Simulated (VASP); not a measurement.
## A VASP study of Germanium (r2SCAN): structure first, properties next

How well does r2SCAN reproduce what experiment finds for Germanium? The cell is relaxed first, and properties follow on it. The steps: full relaxation (r2SCAN), single point with fields (r2SCAN), bands along the symmetry lines (r2SCAN), total and projected DOS (r2SCAN), vibrations at Γ (r2SCAN), independent-particle dielectric function (r2SCAN), bands along the symmetry lines (r2SCAN + SOC), bands along the symmetry lines (HSE06) and band structure (TB-mBJ). Left out of this account: 1 further run (core levels: core levels are not valid at this level). The start is a cell from a database of measured crystal structures.

Program: VASP 6.6.1. Level of theory: r2SCAN; plane waves and PAW (Ge_d), in the first sound run; inputs show where later runs differ. Results are calculated unless marked as measured.

**Measured values to reproduce.**

“Evidence for spin-to-charge conversion by Rashba coupling in metallic states at the Fe/Ge(111) interface” (2016, pmc:5171917) quotes from earlier work for Ge, diamond (bulk germanium, literature value): lattice constant a (cubic lattice constant, quoted experimental value) 5.657 Å [quoted experimental value, passing remark in the paper's theory part; no source or …].

For Ge, diamond (Ge reference, 300 K), “Electronic and optical properties of SixGe1-x-ySny alloys lattice-matched to Ge” (2021, arxiv:2109.02782) gives, by photoreflectance: band gap (direct gap E0 (Gamma7c-Gamma8v)) 0.807 eV [room temperature; average of 10 fitting runs of the PR spectrum].

“Acceptor defects in polycrystalline Ge layers evaluated using linear regression analysis” (2022, pmc:9440008) quotes from earlier work for Ge, diamond cubic (single-crystal Ge wafer used as reference): Raman mode (Ge-Ge optical phonon peak at zone centre) 300 cm⁻¹ [reference value quoted for a single-crystal Ge substrate; passage does not show it was …].

### Step 1. Starting point

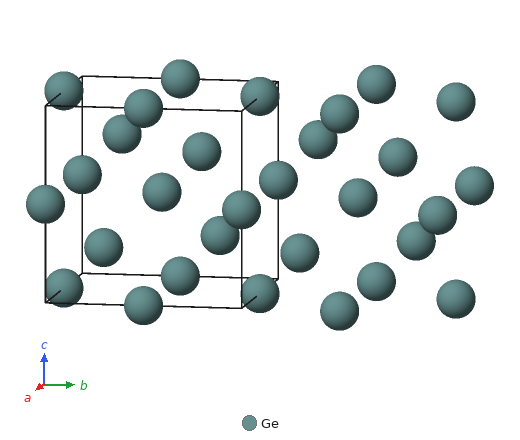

The cell as given, slightly off an axis (germanium teal). 1×2×1 cells are drawn. This picture shows the conventional cell, with its axes. Some periodic images of atoms are drawn too.

Structure file:

```xyz
2
Lattice="0.0000 2.8289 2.8289 2.8289 0.0000 2.8289 2.8289 2.8289 0.0000" Properties=species:S:1:pos:R:3 pbc="T T T"
Ge    0.0000    0.0000    0.0000
Ge    1.4145    1.4145    1.4145
```

### Step 2. Full relaxation (r2SCAN)

The start need not lie at this functional's minimum. ISIF = 3 frees volume, shape and positions, and EDIFFG sets the threshold on forces and stress at which the search stops. r2SCAN adds the kinetic-energy density, costs more than a GGA and is run with LASPH.

INCAR reads:

```
SYSTEM = Ge
PREC = Accurate
ENCUT = 410
EDIFF = 1E-06
NELM = 100
ISMEAR = 0
SIGMA = 0.05
LREAL = .FALSE.
ALGO = Normal
METAGGA = R2SCAN
LASPH = .TRUE.
NBANDS = 20
LORBIT = 11
LWAVE = .FALSE.
LCHARG = .FALSE.
KPAR = 2
IBRION = 2
NSW = 60
ISIF = 3
EDIFFG = -0.01
```

POSCAR reads:

```
Ge
1.0
    0.0000000000      2.8289100000      2.8289100000
    2.8289100000      0.0000000000      2.8289100000
    2.8289100000      2.8289100000      0.0000000000
Ge
2
Direct
    0.0000000000      0.0000000000      0.0000000000
    0.2500000000      0.2500000000      0.2500000000
```

KPOINTS reads:

```
Automatic mesh
0
Gamma
6 6 6
0 0 0
```

PAW data sets: Ge_d (PBE family, release 64).

Command:

```console
$ mpirun -np 2 vasp_std
```

Output:

```text
[banner, memory and clock lines left out]
running    2 mpi-ranks, on    1 nodes
 distrk:  each k-point on    1 cores,    2 groups
 distr:  one band on    1 cores,    1 groups

 POSCAR found type information on POSCAR Ge
 POSCAR found :  1 types and       2 ions
|                                                                             |
|               ----> ADVICE to this user running VASP <----                  |
|                                                                             |
|     You enforced a specific xc type in the INCAR file but a different       |
|     [... a line on the potential file left out ...]
|     I HOPE YOU KNOW WHAT YOU ARE DOING!                                     |
|                                                                             |

 LDA part: xc-table for (None), standard interpolation
 POSCAR, INCAR and KPOINTS ok, starting setup
 FFT: planning ... GRIDC
 FFT: planning ... GRID_SOFT
 FFT: planning ... GRID
 WAVECAR not read
 entering main loop
       N       E                     dE             d eps       ncg     rms          rms(c)
DAV:   1     0.151177467628E+03    0.15118E+03   -0.13330E+04   672   0.344E+03
DAV:   2    -0.607131896290E+01   -0.15725E+03   -0.15319E+03   640   0.552E+02
DAV:   3    -0.296333062258E+02   -0.23562E+02   -0.23365E+02   712   0.138E+02
DAV:   4    -0.303825127387E+02   -0.74921E+00   -0.74873E+00   708   0.292E+01
DAV:   5    -0.303956481039E+02   -0.13135E-01   -0.13135E-01   748   0.414E+00    0.339E+00
DAV:   6    -0.277179834027E+02    0.26777E+01   -0.30978E-01   684   0.955E+00    0.197E+00
DAV:   7    -0.276995393692E+02    0.18444E-01   -0.10617E-01   804   0.429E+00    0.264E-01
DAV:   8    -0.276988635335E+02    0.67584E-03   -0.51563E-03   840   0.123E+00    0.106E-01
DAV:   9    -0.276990023698E+02   -0.13884E-03   -0.80323E-03   832   0.184E+00    0.683E-02
DAV:  10    -0.276987563014E+02    0.24607E-03   -0.54251E-04   812   0.423E-01    0.324E-02
DAV:  11    -0.276986729481E+02    0.83353E-04   -0.40245E-04   872   0.387E-01    0.745E-03
DAV:  12    -0.276986756699E+02   -0.27217E-05   -0.21325E-05   800   0.711E-02    0.355E-03
DAV:  13    -0.276986799086E+02   -0.42388E-05   -0.83664E-07   444   0.106E-02    0.166E-03
DAV:  14    -0.276986799582E+02   -0.49596E-07   -0.42713E-07   384   0.122E-02
   1 F= -.27698680E+02 E0= -.27698680E+02  d E =-.276987E+02
 curvature:   0.00 expect dE= 0.000E+00 dE for cont linesearch  0.000E+00
 trial: gam= 0.00000 g(F)=  0.190E-41 g(S)=  0.329E-03 ort = 0.000E+00 (trialstep = 0.100E+01)
 search vector abs. value=  0.329E-03
 bond charge predicted
       N       E                     dE             d eps       ncg     rms          rms(c)
DAV:   1    -0.277058772515E+02   -0.71973E-02   -0.93209E-02   872   0.602E+00    0.500E-01
DAV:   2    -0.277006280489E+02    0.52492E-02   -0.61367E-03   824   0.154E+00    0.253E-01
DAV:   3    -0.276988218949E+02    0.18062E-02   -0.27459E-03   852   0.916E-01    0.587E-02
DAV:   4    -0.276987216699E+02    0.10022E-03   -0.29364E-04   832   0.336E-01    0.137E-02
DAV:   5    -0.276987245649E+02   -0.28950E-05   -0.18372E-05   832   0.774E-02    0.963E-03
DAV:   6    -0.276987298070E+02   -0.52422E-05   -0.18432E-06   436   0.284E-02    0.324E-04
DAV:   7    -0.276987298046E+02    0.24447E-08   -0.19674E-07   376   0.462E-03
   2 F= -.27698730E+02 E0= -.27698730E+02  d E =-.498464E-04
 trial-energy change:   -0.000050  1 .order   -0.000088   -0.000329    0.000153
 step:   0.5663(harm=  0.6820)  dis= 0.00000  next Energy=   -27.698766 (dE=-0.861E-04)
 bond charge predicted
       N       E                     dE             d eps       ncg     rms          rms(c)
DAV:   1    -0.277000976654E+02   -0.13679E-02   -0.17367E-02   872   0.257E+00    0.217E-01
DAV:   2    -0.276991173521E+02    0.98031E-03   -0.11595E-03   828   0.673E-01    0.110E-01
DAV:   3    -0.276987987936E+02    0.31856E-03   -0.50739E-04   856   0.395E-01    0.258E-02
DAV:   4    -0.276987720625E+02    0.26731E-04   -0.54648E-05   836   0.145E-01    0.586E-03
DAV:   5    -0.276987702054E+02    0.18571E-05   -0.31142E-06   544   0.331E-02    0.370E-03
DAV:   6    -0.276987682338E+02    0.19716E-05   -0.40270E-07   380   0.110E-02    0.463E-04
DAV:   7    -0.276987681513E+02    0.82489E-07   -0.88441E-08   356   0.313E-03
   3 F= -.27698768E+02 E0= -.27698768E+02  d E =-.881931E-04
 curvature:  -0.30 expect dE=-0.183E-05 dE for cont linesearch -0.183E-05
 trial: gam=-0.11847 g(F)=  0.156E-42 g(S)=  0.620E-05 ort = 0.451E-04 (trialstep = 0.913E+00)
 search vector abs. value=  0.117E-06
 reached required accuracy - stopping structural energy minimisation
```

The job ended after 31 s (2 MPI ranks of Intel Xeon 6975P-C (Granite Rapids), shared host; peak memory 0.29 GiB; 60 s of CPU time).

The logs omit lines about the potential files and the build; timing stands in the text.

Parts of OUTCAR (step 2):

```text
ion  position               nearest neighbor table
   1  0.000  0.000  0.000-   2 2.45   2 2.45   2 2.45   2 2.45
   2  0.250  0.250  0.250-   1 2.45   1 2.45   1 2.45   1 2.45

  LATTYP: Found a face centered cubic cell.
 ALAT       =     5.6578200000

 Subroutine GETGRP returns: Found 48 space group operations
 (whereof 24 operations were pure point group operations)

The static configuration has the point symmetry T_d .
 The point group associated with its full space group is O_h .

 Found     16 irreducible k-points:

   k-points           NKPTS =     16   k-points in BZ     NKDIM =     16   number of bands    NBANDS=     20

   dimension x,y,z NGX =    28 NGY =   28 NGZ =   28
   dimension x,y,z NGXF=    56 NGYF=   56 NGZF=   56

   ENCUT  =  410.0 eV  30.13 Ry    5.49 a.u.   6.61  6.61  6.61*2*pi/ulx,y,z

   NELECT =      28.0000    total number of electrons

 k-points in reciprocal lattice and weights: Automatic mesh
   0.00000000  0.00000000  0.00000000       0.005
   0.16666667  0.00000000  0.00000000       0.037
   0.33333333  0.00000000  0.00000000       0.037
   0.50000000  0.00000000  0.00000000       0.019
   0.16666667  0.16666667  0.00000000       0.028
   0.33333333  0.16666667  0.00000000       0.111
   0.50000000  0.16666667  0.00000000       0.111
  -0.33333333  0.16666667  0.00000000       0.111
  -0.16666667  0.16666667  0.00000000       0.056
[...]
-0.33333333  0.33333333  0.16666667       0.111
  -0.33333333  0.50000000  0.16666667       0.056

 average (electrostatic) potential at core
       1 -79.4579       2 -79.4579

 E-fermi :   4.9730

 k-point     1 :       0.0000    0.0000    0.0000
  band No.  band energies     occupation
    ...
     10     -20.4306      2.00000
     11      -8.5015      2.00000
     12       4.7800      2.00000
     13       4.7801      2.00000
     14       4.7801      2.00000
     15       5.1581      0.00000
     16       7.4910      0.00000
     17       7.4911      0.00000
     18       7.4911      0.00000
     19      11.8294      0.00000
    ...

 k-point     2 :       0.1667    0.0000    0.0000
  band No.  band energies     occupation
    ...
     10     -20.4189      2.00000
     11      -8.1493      2.00000
     12       1.5769      2.00000
     13       4.2321      2.00000
     14       4.2322      2.00000
     15       5.9906      0.00000
     16       8.2192      0.00000
     17       8.2193      0.00000
     18       9.2823      0.00000
     19      13.2088      0.00000
    ...

 k-point     3 :       0.3333    0.0000    0.0000
  band No.  band energies     occupation
    ...
     10     -20.4094      2.00000
     11      -7.1731      2.00000
     12      -1.4917      2.00000
     13       3.5517      2.00000
     14       3.5518      2.00000
     15       5.4414      0.00000
     16       8.7966      0.00000
     17       8.7967      0.00000
     18      12.3012      0.00000
     19      13.2412      0.00000
    ...

  Total        0.0092529      0.0092529      0.0092529     -0.0000000      0.0000000     -0.0000000
  in kB        0.3265146      0.3265146      0.3265146     -0.0000000      0.0000000     -0.0000000
  external PRESSURE =       0.3265146 kB  Pullay stress =       0.0000000 kB

  energy-cutoff  :      410.00
  volume of cell :       45.40
      direct lattice vectors                 reciprocal lattice vectors
    -0.000000000  2.831513572  2.831513572    -0.176584003  0.176584003  0.176584003
     2.831513572  0.000000000  2.831513572     0.176584003 -0.176584003  0.176584003
     2.831513572  2.831513572  0.000000000     0.176584003  0.176584003 -0.176584003

 POSITION                                       TOTAL-FORCE (eV/Angst)
 -----------------------------------------------------------------------------------
      0.00000      0.00000      0.00000         0.000000      0.000000      0.000000
      1.41576      1.41576      1.41576        -0.000000     -0.000000     -0.000000
 -----------------------------------------------------------------------------------
    total drift:                                0.000000      0.000000      0.000000

  FREE ENERGIE OF THE ION-ELECTRON SYSTEM (eV)
  ---------------------------------------------------
  free  energy   TOTEN  =       -27.6987681513 eV

  energy  without entropy=      -27.6987681510  energy(sigma->0) =      -27.69876815

 reached required accuracy - stopping structural energy minimisation

 total charge
# of ion       s       p       d       tot
------------------------------------------
    1        1.098   1.296  10.022  12.416
    2        1.098   1.296  10.022  12.416
--------------------------------------------------
tot          2.196   2.592  20.044  24.833

[... 3 further parts left out ...]
```

The gap is read on the k-mesh alone, so it is an upper bound where the band edges lie off the mesh. The PAW data sets were made with PBE, which is usual practice but a small mismatch for other functionals. The run keeps the 48 symmetry operations of its start, so it cannot find a distortion of lower symmetry.

Little changed from the start: no atom moved by 0.005 Å and no cell edge by 0.1 %.

Numbers from this step:

- electrons: 28
- bands: 20
- irreducible k-points: 16
- symmetry operations: 48
- free energy (TOTEN): -27.70 eV
- Fermi energy: 4.973 eV
- pressure: 0.03265 GPa
- metallic: no
- valence top at k: 0, 0, 0
- conduction bottom at k: 0, 0, 0
- least direct gap at k: 0, 0, 0
- SCF cycles over all ionic steps: 28
- gap on the k-mesh: 0.3780 eV
- least direct gap on the k-mesh: 0.3780 eV

It ends with forces that vanish by symmetry and a pressure of 0.03 GPa. The volume lies +0.3 % from that of the database's start.

### Step 3. Single point with fields (r2SCAN)

The relaxed cell gets a fresh self-consistent run, on a basis set for its own volume, to fix the density and to check the remaining stress.

INCAR, as its differences from that of step 2:

```diff
@@ -14,7 +14,5 @@
 LWAVE = .FALSE.
-LCHARG = .FALSE.
-KPAR = 2
-IBRION = 2
-NSW = 60
-ISIF = 3
-EDIFFG = -0.01
+LCHARG = .TRUE.
+ISIF = 2
+LELF = .TRUE.
+LVHAR = .TRUE.
```

POSCAR reads:

```
Ge
1.0
    0.0000000000      2.8315135721      2.8315135721
    2.8315135721      0.0000000000      2.8315135721
    2.8315135721      2.8315135721      0.0000000000
Ge
2
Direct
    0.0000000000      0.0000000000      0.0000000000
    0.2500000000      0.2500000000      0.2500000000
```

KPOINTS is that of step 2.

Command:

```console
$ mpirun -np 2 vasp_std
```

Output:

```text
[banner, memory and clock lines left out]
running    2 mpi-ranks, on    1 nodes
 distrk:  each k-point on    2 cores,    1 groups
 distr:  one band on    1 cores,    2 groups

 POSCAR found type information on POSCAR Ge
 POSCAR found :  1 types and       2 ions
 [... a notice as in an earlier step ...]

 LDA part: xc-table for (None), standard interpolation
 POSCAR, INCAR and KPOINTS ok, starting setup
 FFT: planning ... GRIDC
 FFT: planning ... GRID_SOFT
 FFT: planning ... GRID
 WAVECAR not read
 entering main loop
       N       E                     dE             d eps       ncg     rms          rms(c)
DAV:   1     0.149026271298E+03    0.14903E+03   -0.13637E+04   692   0.343E+03
DAV:   2    -0.664165895876E+01   -0.15567E+03   -0.15228E+03   644   0.546E+02
DAV:   3    -0.297118457917E+02   -0.23070E+02   -0.22880E+02   724   0.140E+02
DAV:   4    -0.303847658765E+02   -0.67292E+00   -0.67266E+00   684   0.281E+01
DAV:   5    -0.303965056630E+02   -0.11740E-01   -0.11740E-01   768   0.392E+00    0.338E+00
DAV:   6    -0.277179868075E+02    0.26785E+01   -0.30994E-01   672   0.956E+00    0.196E+00
DAV:   7    -0.276997379263E+02    0.18249E-01   -0.10552E-01   820   0.428E+00    0.263E-01
DAV:   8    -0.276990766424E+02    0.66128E-03   -0.51626E-03   836   0.122E+00    0.105E-01
DAV:   9    -0.276992126150E+02   -0.13597E-03   -0.80083E-03   836   0.183E+00    0.678E-02
DAV:  10    -0.276989681436E+02    0.24447E-03   -0.53931E-04   800   0.421E-01    0.324E-02
DAV:  11    -0.276988849175E+02    0.83226E-04   -0.40729E-04   884   0.389E-01    0.760E-03
DAV:  12    -0.276988875358E+02   -0.26183E-05   -0.21857E-05   784   0.731E-02    0.353E-03
DAV:  13    -0.276988917471E+02   -0.42113E-05   -0.86958E-07   460   0.112E-02    0.158E-03
DAV:  14    -0.276988918053E+02   -0.58222E-07   -0.37386E-07   376   0.112E-02
   1 F= -.27698892E+02 E0= -.27698892E+02  d E =-.279305E-09
```

Elapsed: 14 s, on 2 MPI ranks; peak memory 0.25 GiB; 28 s of CPU time.

From OUTCAR (step 3):

```text
  LATTYP: Found a face centered cubic cell.
 ALAT       =     5.6630271442

 Found     16 irreducible k-points:

   NELECT =      28.0000    total number of electrons

 E-fermi :   4.9730

 k-point     1 :       0.0000    0.0000    0.0000
  band No.  band energies     occupation
    ...
     10     -20.4307      2.00000
     11      -8.5015      2.00000
     12       4.7800      2.00000
     13       4.7801      2.00000
     14       4.7801      2.00000
     15       5.1581      0.00000
     16       7.4910      0.00000
     17       7.4911      0.00000
     18       7.4911      0.00000
     19      11.8294      0.00000
    ...

 k-point     2 :       0.1667    0.0000    0.0000
  band No.  band energies     occupation
    ...
     10     -20.4190      2.00000
     11      -8.1493      2.00000
     12       1.5769      2.00000
     13       4.2321      2.00000
     14       4.2322      2.00000
     15       5.9906      0.00000
     16       8.2192      0.00000
     17       8.2193      0.00000
     18       9.2823      0.00000
     19      13.2088      0.00000
    ...

  Total        0.0098941      0.0098941      0.0098941      0.0000000      0.0000000      0.0000000
  in kB        0.3491406      0.3491406      0.3491406      0.0000000      0.0000000      0.0000000
  external PRESSURE =       0.3491406 kB  Pullay stress =       0.0000000 kB

  energy-cutoff  :      410.00
  volume of cell :       45.40
      direct lattice vectors                 reciprocal lattice vectors
     0.000000000  2.831513572  2.831513572    -0.176584003  0.176584003  0.176584003
     2.831513572  0.000000000  2.831513572     0.176584003 -0.176584003  0.176584003
     2.831513572  2.831513572  0.000000000     0.176584003  0.176584003 -0.176584003

  FREE ENERGIE OF THE ION-ELECTRON SYSTEM (eV)
  ---------------------------------------------------
  free  energy   TOTEN  =       -27.6988918053 eV

  energy  without entropy=      -27.6988918051  energy(sigma->0) =      -27.69889181

 total charge
# of ion       s       p       d       tot
------------------------------------------
    1        1.098   1.296  10.022  12.416
    2        1.098   1.296  10.022  12.416
--------------------------------------------------
tot          2.196   2.592  20.044  24.832

[... 9 parts as in an earlier step ...]

[... 4 further parts left out ...]
```

This step gave:

| Quantity | Value |
| --- | --- |
| SCF cycles | 14 |
| pressure | 0.03491 GPa |

Valence electrons inside each PAW sphere by angular momentum. Sphere charges, by row:

| atom | s (e) | p (e) | d (e) | tot (e) |
| --- | --- | --- | --- | --- |
| Ge1 | 1.098 | 1.296 | 10.02 | 12.42 |
| Ge2 | 1.098 | 1.296 | 10.02 | 12.42 |

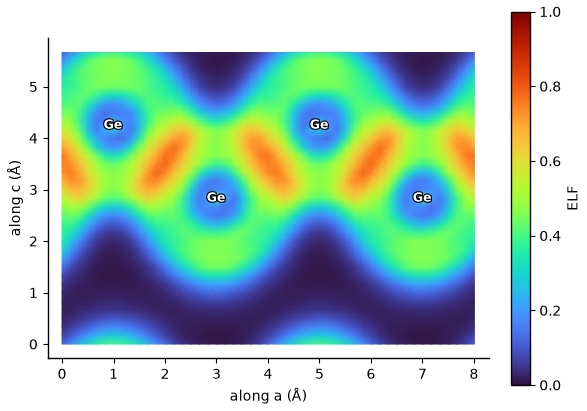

ELF in the ac plane of a cell with a along [110], b along [-110] and c along [001] of the cube at fractional y = 0.000, with atoms of Ge within 0.2 Å of it. It is the smooth field of the valence electrons, not physical close to the nuclei. The map starts off the cell's origin, so that atoms lie inside it.

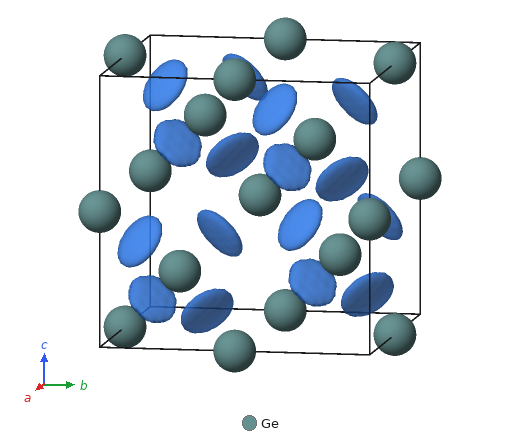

Surface of ELF = 0.71.

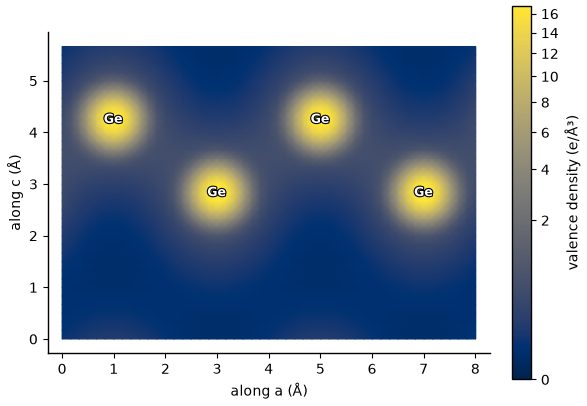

Valence density in the ac plane of a cell with a along [110], b along [-110] and c along [001] of the cube at fractional y = 0.000, with atoms of Ge within 0.2 Å of it. It is the smooth field of the valence electrons, not physical close to the nuclei. The map starts off the cell's origin, so that atoms lie inside it. The colour scale is stretched toward low values.

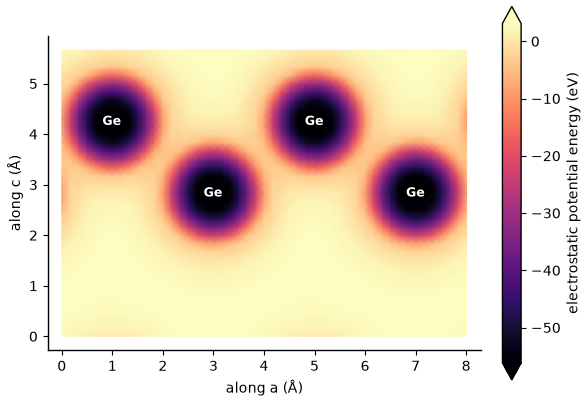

Electrostatic potential energy in the ac plane of a cell with a along [110], b along [-110] and c along [001] of the cube at fractional y = 0.000, with atoms of Ge within 0.2 Å of it. With pseudopotentials it is smooth inside the atoms' cores, unlike the true potential. The map starts off the cell's origin, so that atoms lie inside it.

In this run the pressure is 0.03 GPa, small enough to go on.

[end of part 1 of 5]

[Lines on the potential files, build, host, timing and source positions are cut from VASP's logs without a mark.]

[Logs are printed without paths, hosts, clocks, repeated set-up lines and the standing remarks that a program may print on its own settings, such as how far it seeks lower states.]

[Hosts, paths, dates, database ids (printed as entryN), source tags and the programs' standing remarks are cut or masked in the printed files.]

[A measured line is paired with the nearest computed mode of its activity, which favours agreement.]

[In band tables of VASP the shares of atoms and orbitals are scaled to a sum of 1 inside the atoms' spheres.]
